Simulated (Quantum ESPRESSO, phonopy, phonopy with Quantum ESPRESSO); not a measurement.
# Grüneisen parameters and expansion of AlAs (F-43m), part 8 of 8

Wanted: mode Grüneisen parameters of AlAs and a free-energy fit over volumes.

What experiment has found for this phase:
- heat capacity C_P per formula unit 45.8 J/mol/K and bulk modulus 77 GPa near room temperature (given in “High-Throughput Prediction of Finite-Temperature Properties using the Quasi-Harmonic Approximation”, 2016, arXiv:1603.06924)

Quantum ESPRESSO 7.5; DFT LDA, scalar-relativistic, plane waves, GBRV ultrasoft pseudopotentials.

So far. Step 25 (Ground state at this cell, V/V0 1.05): The run ends at a pressure of -3.34 GPa. Step 26 (Zone-centre response): The Born charges sum to zero within 0.089 e; the rest is removed before use. Acoustic frequencies in this log differ from zero by the error of the sum rule, which ph.x does not impose.

## Step 27: Forces on a displaced cell

One atom (for the harmonic constants) or a pair of atoms (for the cubic ones) is moved by a few hundredths of an ångström; the forces on all atoms give a column of force constants. The threshold is tight because the forces are small.

System of this step: AlAs. The cell holds 54 atoms: 27 Al and 27 As. Cell: a = 12.153 Å, b = 12.153 Å, c = 12.153 Å, α = 60.0°, β = 60.0°, γ = 60.0°. It derives from AlAs, repeated 3×3×3.

File disp-00001.in:

```
&control
   calculation = 'scf'
   prefix = 'x'
   outdir = './tmp'
   pseudo_dir = './pseudo'
   tprnfor = .true.
   disk_io = 'none'
/
&system
   ibrav = 0
   nat = 54
   ntyp = 2
   ecutwfc = 40.0
   ecutrho = 240.0
   occupations = 'fixed'
   nbnd = 110
/
&electrons
   conv_thr = 1.0d-11
   mixing_beta = 0.7
   electron_maxstep = 100
/
ATOMIC_SPECIES
 Al     26.9815  Al.upf
 As     74.9216  As.upf
CELL_PARAMETERS angstrom
     0.000000000    8.593194595    8.593194595
     8.593194595    0.000000000    8.593194595
     8.593194595    8.593194595    0.000000000
ATOMIC_POSITIONS crystal
 Al     0.001645737   0.000000000   0.000000000
 Al     0.333333333   0.000000000   0.000000000
 Al     0.666666667   0.000000000   0.000000000
 Al     0.000000000   0.333333333   0.000000000
 Al     0.333333333   0.333333333   0.000000000
 Al     0.666666667   0.333333333   0.000000000
 Al     0.000000000   0.666666667   0.000000000
 Al     0.333333333   0.666666667   0.000000000
 Al     0.666666667   0.666666667   0.000000000
 Al     0.000000000   0.000000000   0.333333333
 Al     0.333333333   0.000000000   0.333333333
 Al     0.666666667   0.000000000   0.333333333
 Al     0.000000000   0.333333333   0.333333333
 Al     0.333333333   0.333333333   0.333333333
 Al     0.666666667   0.333333333   0.333333333
 Al     0.000000000   0.666666667   0.333333333
 Al     0.333333333   0.666666667   0.333333333
 Al     0.666666667   0.666666667   0.333333333
 Al     0.000000000   0.000000000   0.666666667
 Al     0.333333333   0.000000000   0.666666667
 Al     0.666666667   0.000000000   0.666666667
 Al     0.000000000   0.333333333   0.666666667
 Al     0.333333333   0.333333333   0.666666667
 Al     0.666666667   0.333333333   0.666666667
 Al     0.000000000   0.666666667   0.666666667
 Al     0.333333333   0.666666667   0.666666667
 Al     0.666666667   0.666666667   0.666666667
 As     0.083333333   0.083333333   0.083333333
 As     0.416666667   0.083333333   0.083333333
 As     0.750000000   0.083333333   0.083333333
 As     0.083333333   0.416666667   0.083333333
 As     0.416666667   0.416666667   0.083333333
 As     0.750000000   0.416666667   0.083333333
 As     0.083333333   0.750000000   0.083333333
 As     0.416666667   0.750000000   0.083333333
 As     0.750000000   0.750000000   0.083333333
 As     0.083333333   0.083333333   0.416666667
 As     0.416666667   0.083333333   0.416666667
 As     0.750000000   0.083333333   0.416666667
 As     0.083333333   0.416666667   0.416666667
 As     0.416666667   0.416666667   0.416666667
 As     0.750000000   0.416666667   0.416666667
 As     0.083333333   0.750000000   0.416666667
 As     0.416666667   0.750000000   0.416666667
 As     0.750000000   0.750000000   0.416666667
 As     0.083333333   0.083333333   0.750000000
 As     0.416666667   0.083333333   0.750000000
 As     0.750000000   0.083333333   0.750000000
 As     0.083333333   0.416666667   0.750000000
 As     0.416666667   0.416666667   0.750000000
 As     0.750000000   0.416666667   0.750000000
 As     0.083333333   0.750000000   0.750000000
 As     0.416666667   0.750000000   0.750000000
 As     0.750000000   0.750000000   0.750000000
K_POINTS automatic
 2 2 2 0 0 0
```

Command:

```bash
$ OMP_NUM_THREADS=1 mpirun -n 4 pw.x -nk 4 -in disp-00001.in > disp-00001.out
```

The program printed:

```text
[banner, memory and clock lines left out]
Program PWSCF v.7.5

     Message from routine setup:
     using ibrav=0 with symmetry is DISCOURAGED, use correct ibrav instead

     G-vector sticks info

     bravais-lattice index     =            0
     lattice parameter (alat)  =      22.9651  a.u.
     unit-cell volume          =    8564.2737 (a.u.)^3
     number of atoms/cell      =           54
     number of atomic types    =            2
     number of electrons       =       216.00
[...]
atom    1 type  1   force =    -0.00017610   -0.00490426   -0.00490426
     atom    2 type  1   force =    -0.00013994    0.00031492    0.00031492
     atom    3 type  1   force =     0.00014433    0.00031010    0.00031010
[...]
atom   53 type  2   force =     0.00002542    0.00001156    0.00001156
     atom   54 type  2   force =    -0.00000000   -0.00001144   -0.00001144

     Total force =     0.008461     Total SCF correction =     0.000000
     Message from routine punch:
     Nothing written, as per user request (disk_io='none')
[key lines of the parts left out:]
!    total energy              =   -1255.92319667 Ry
convergence has been achieved in  23 iterations
```

It took 21 min on 4 MPI ranks of Arm Neoverse V1, shared host; 82 min of CPU time.

## Step 28: Lattice dynamics at this volume, V/V0 1.05

This step: DFT LDA, scalar-relativistic, plane waves, GBRV ultrasoft pseudopotentials (phonopy with Quantum ESPRESSO 4.10.0 / 7.5).

Elapsed: 21 min, on 8 threads; 2.5 h of CPU time.

Phonopy, LO-TO term from ph.x's tensors. The phonon branches at the labelled points (cm⁻¹):

| point | branch 1 | branch 2 | branch 3 | branch 4 | branch 5 | branch 6 |
| --- | --- | --- | --- | --- | --- | --- |
| Γ | 0 | 0 | 0 | 340 | 340 | 374 |
| X | 101 | 101 | 205 | 296 | 296 | 366 |
| U | 101 | 133 | 190 | 302 | 305 | 346 |
| jump to K | 101 | 133 | 190 | 302 | 305 | 346 |
| Γ | 0 | 0 | 0 | 340 | 340 | 374 |
| L | 77 | 77 | 202 | 322 | 322 | 344 |
| W | 120 | 125 | 186 | 298 | 324 | 328 |
| X | 101 | 101 | 205 | 296 | 296 | 366 |

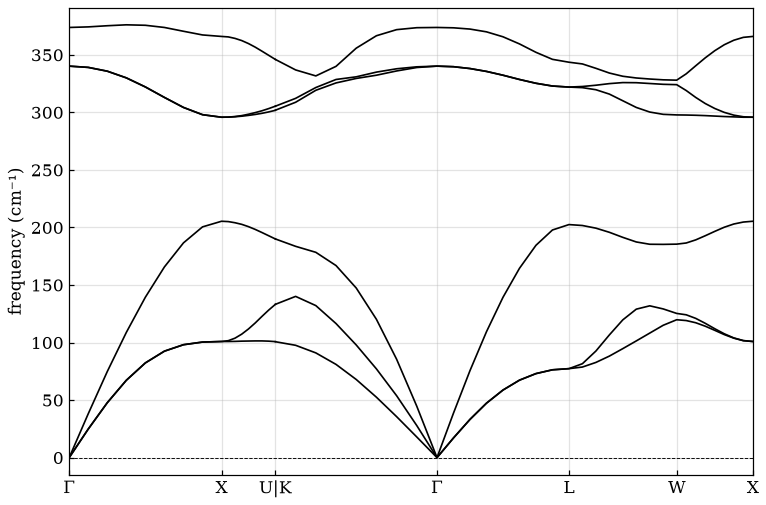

Phonon branches along the path.

No mode is imaginary beyond numerical noise along the path. The highest zone-centre mode (no LO–TO term) moved by -5.6 % for a volume change of +5.0 %.

The time given is that of the 2 pw.x runs on displaced cells behind this step.

## Step 29: How the modes move with volume

This step: DFT LDA, scalar-relativistic, plane waves, GBRV ultrasoft pseudopotentials (phonopy 4.10.0).

Numbers from this step:

```yaml
share_of_modes_with_a_negative_grueneisen_parameter: 0.333
```

Mean Grüneisen, by row:

| T (K) | heat-capacity-weighted mean | root mean square |
| --- | --- | --- |
| 50 | -0.626 | 0.976 |
| 100 | -0.071 | 1.052 |
| 200 | 0.371 | 1.143 |
| 300 | 0.476 | 1.165 |
| 500 | 0.531 | 1.176 |
| 800 | 0.551 | 1.18 |

Table of mean mode Grueneisen parameter by wavenumber:

| wavenumber (cm⁻¹) | mean mode Grueneisen parameter |
| --- | --- |
| 7 | - |
| 46 | -0.715 |
| 86 | -0.985 |
| 139 | 0.281 |
| 178 | 0.965 |
| 218 | 1.11 |
| 257 | - |
| 310 | - |
| 350 | 1.36 |
| 389 | 1.04 |

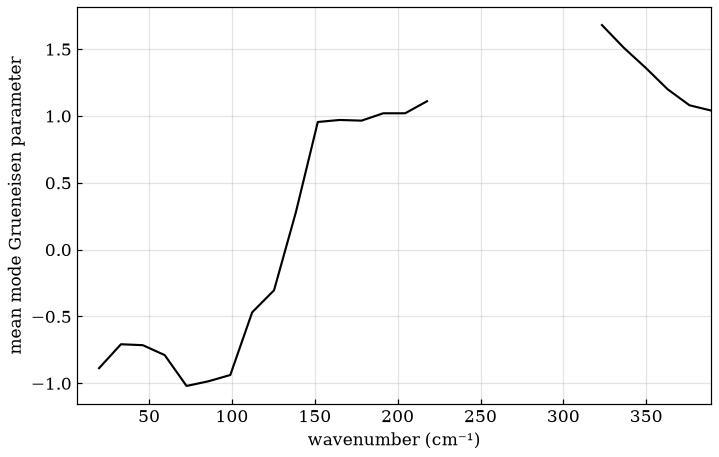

Mean mode Grueneisen parameter against wavenumber.

Volume series, by row:

| V/V0 | V (Å³/atom) | pressure (GPa) | E - E0 (meV/atom) | gap (eV) | zero-point energy (meV/atom) | lowest on the path (cm⁻¹) | highest at Gamma without the LO-TO term (cm⁻¹) |
| --- | --- | --- | --- | --- | --- | --- | --- |
| 0.97 | 21.71 | 2.44 | 5.097 | 1.257 | 45.45 | 0 | 373.2 |
| 0.985 | 22.05 | 1.162 | 1.262 | 1.284 | 44.76 | 0 | 366.6 |
| 1 | 22.38 | -0.018 | 0 | 1.31 | 44.08 | 0 | 360.2 |
| 1.015 | 22.72 | -1.109 | 1.132 | 1.336 | 43.41 | 0 | 354 |
| 1.03 | 23.05 | -2.117 | 4.479 | 1.36 | 42.74 | 0 | 348 |
| 1.05 | 23.5 | -3.34 | 12.01 | 1.39 | 41.87 | 0 | 340.2 |

The optical frequency at Gamma without the LO-TO term, mode 4 by V/V0:

| V/V0 | optical frequency at Gamma without the LO-TO term, mode 4 (cm⁻¹) |
| --- | --- |
| 0.9700 | 373 |
| 0.9850 | 367 |
| 1.0000 | 360 |
| 1.0150 | 354 |
| 1.0300 | 348 |
| 1.0500 | 340 |

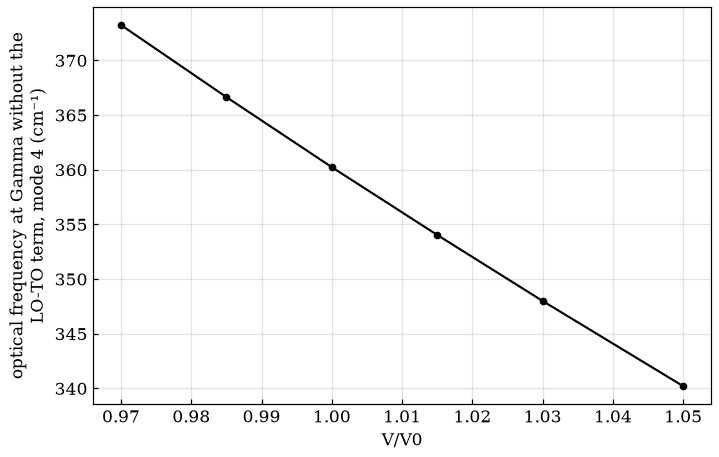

Optical frequency at Gamma without the LO-TO term, mode 4, plotted against V/V0.

Grüneisen at points, by row:

| point | branch | frequency (cm⁻¹) | mode Grüneisen parameter |
| --- | --- | --- | --- |
| Γ | 4 | 360.2 | 1.17 |
| Γ | 6 | 394.1 | 1.06 |
| X | 1 | 94.5 | -1.66 |
| X | 3 | 216.8 | 1.1 |
| X | 4 | 323.2 | 1.77 |
| X | 6 | 384 | 0.97 |
| U | 1 | 95.4 | -1.39 |
| U | 2 | 130.4 | -0.57 |
| U | 3 | 201.4 | 1.18 |
| U | 4 | 327.2 | 1.59 |
| U | 5 | 331.4 | 1.64 |
| U | 6 | 366 | 1.16 |
| K | 1 | 95.4 | -1.39 |
| K | 2 | 130.4 | -0.57 |
| K | 3 | 201.4 | 1.18 |
| K | 4 | 327.2 | 1.59 |
| K | 5 | 331.4 | 1.64 |
| K | 6 | 366 | 1.16 |
| L | 1 | 72.7 | -1.53 |
| L | 3 | 211.4 | 0.82 |
| L | 4 | 345.4 | 1.41 |
| L | 6 | 363.8 | 1.18 |
| W | 1 | 116.4 | -0.76 |
| W | 2 | 122.4 | -0.62 |
| W | 3 | 197 | 1.22 |
| W | 4 | 325 | 1.74 |
| W | 5 | 346.1 | 1.1 |
| W | 6 | 349.9 | 1.53 |

## Step 30: Free-energy fit

Numbers from this step:

- volume expansion coefficient at 300 K: 11.07 1e-6/K
- isothermal bulk modulus at 300 K: 72.7 GPa
- C_P at 300 K: 22.05 J/mol-atom/K
- Grüneisen parameter at 300 K: 0.496

Table of energy (each curve on its own zero) by volume; values in meV/atom:

| volume (Å³/atom) | static | F at 0 K | F at 300 K | F at 900 K |
| --- | --- | --- | --- | --- |
| 21.711 | 5.1 | 6.83 | 7.23 | 10.2 |
| 22.047 | 1.26 | 2.3 | 2.62 | 4.59 |
| 22.383 | 0 | 0.36 | 0.53 | 1.36 |
| 22.718 | 1.13 | 0.82 | 0.81 | 0.41 |
| 23.054 | 4.48 | 3.51 | 3.26 | 1.51 |
| 23.502 | 12.0 | 10.2 | 9.54 | 5.86 |

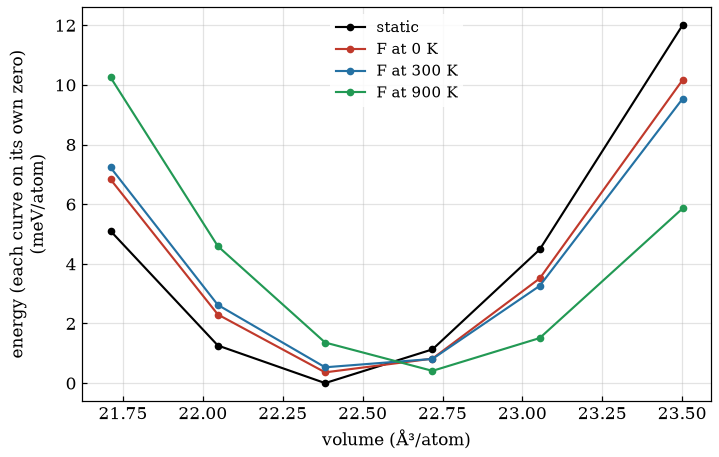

Energy (each curve on its own zero), plotted against volume.

Phonopy-qha, vinet fit of F(V) at each temperature; no electronic free energy. Qha vinet, by row:

| T (K) | fitted volume (Å³/atom) | alpha_V (1e-6/K) | B_T (GPa) | C_P (J/mol-atom/K) | Grueneisen |
| --- | --- | --- | --- | --- | --- |
| 100 | 22.48 | -0.44 | 74.37 | 11.64 | -0.03789 |
| 150 | 22.48 | 4.11 | 74.03 | 16.27 | 0.2533 |
| 200 | 22.49 | 7.46 | 73.61 | 19.18 | 0.3883 |
| 250 | 22.5 | 9.63 | 73.17 | 20.94 | 0.4567 |
| 300 | 22.51 | 11.07 | 72.7 | 22.05 | 0.4958 |
| 350 | 22.52 | 12.07 | 72.22 | 22.77 | 0.5204 |
| 400 | 22.54 | 12.81 | 71.73 | 23.28 | 0.5373 |
| 450 | 22.55 | 13.38 | 71.24 | 23.64 | 0.5496 |
| 500 | 22.57 | 13.84 | 70.74 | 23.9 | 0.5591 |
| 550 | 22.58 | 14.24 | 70.24 | 24.11 | 0.5668 |
| 600 | 22.6 | 14.59 | 69.73 | 24.27 | 0.5733 |
| 650 | 22.61 | 14.9 | 69.22 | 24.4 | 0.5789 |
| 700 | 22.63 | 15.18 | 68.71 | 24.51 | 0.5839 |
| 750 | 22.65 | 15.46 | 68.19 | 24.6 | 0.5885 |
| 800 | 22.67 | 15.71 | 67.67 | 24.68 | 0.5927 |
| 850 | 22.68 | 15.96 | 67.15 | 24.74 | 0.5967 |

Table of volume expansion coefficient, phonopy-qha, Vinet by temperature:

| temperature (K) | volume expansion coefficient, phonopy-qha, Vinet (1e-6/K) |
| --- | --- |
| 100 | -0.44 |
| 200 | 7.46 |
| 300 | 11.1 |
| 400 | 12.8 |
| 500 | 13.8 |
| 600 | 14.6 |
| 700 | 15.2 |
| 800 | 15.7 |

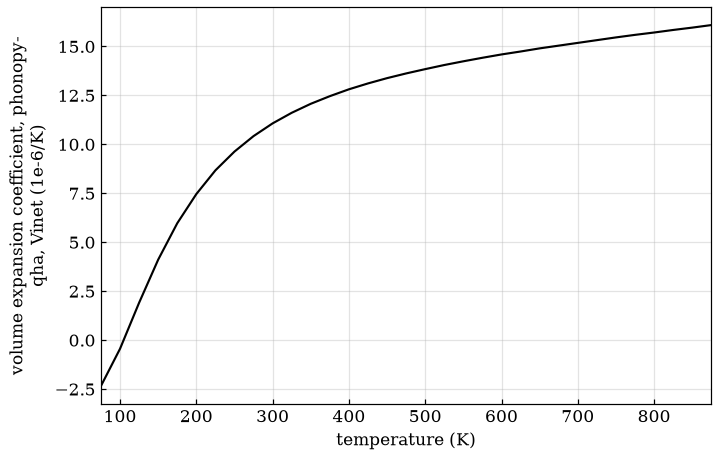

Volume expansion coefficient, phonopy-qha, Vinet, plotted against temperature.

The fit gives a volume expansion of 11.1 × 10⁻⁶/K at 300 K.

## Step 31: Summary of results

| Item | Value |
| --- | --- |
| volume expansion coefficient at 300 K | 11.07 1e-6/K |
| isothermal bulk modulus at 300 K | 72.7 GPa |
| C_P at 300 K | 22.05 J/mol-atom/K |
| Grüneisen parameter at 300 K | 0.496 |
| mean mode Grüneisen parameter at 300 K | 0.476 |

What this shows: Near room temperature AlAs expands by 11.1 × 10⁻⁶/K in volume by LDA, with C_P = 22.0 J/(mol K) per mole of atoms and B_T = 72.7 GPa. At low temperature the volume shrinks on warming, because modes with negative Grüneisen parameters outweigh the rest; the coefficient turns positive near 100 K. C_P at room temperature is 88 % of the classical 3R an atom, so the stiffest modes are still partly frozen out. A measured bulk modulus near room temperature is 77 GPa (arXiv:1603.06924); the calculated 72.7 GPa differs by -6 %. The table does not say whether its value is isothermal or adiabatic. A measured heat capacity per formula unit near room temperature is 45.8 J/mol/K (arXiv:1603.06924); the calculated 44.1 J/mol/K differs by -4 %. The heat-capacity-weighted Grüneisen parameter goes from -0.626 at 50 K to 0.551 at 800 K; 33 % of the modes stiffen on expansion. Weighting γ by the density of states and each mode's heat capacity at 300 K, the lowest third of the frequency range (cuts at 130 and 270 cm⁻¹) pulls the cell inward, while the rest pushes it outward. Among the labelled points γ is largest for branch 4 at X (323 cm⁻¹, 1.8) and most negative for branch 1 at X (94.5 cm⁻¹, -1.7). The supercell is 9.9 Å across at its narrowest and was not tested against a larger one: only its own wavevectors are exact, and acoustic branches between them, with the entropy at low temperature, can be off.

[Logs are printed without paths, hosts, clocks, repeated set-up lines and the standing remarks that a program may print on its own settings, such as how far it seeks lower states.]

[Hosts, paths, dates, database ids (printed as entryN), source tags and the programs' standing remarks are cut or masked in the printed files.]

[A step with changed settings may run another functional than the one named; its input shows which.]

[Of the runs on displaced cells, only some may be shown.]
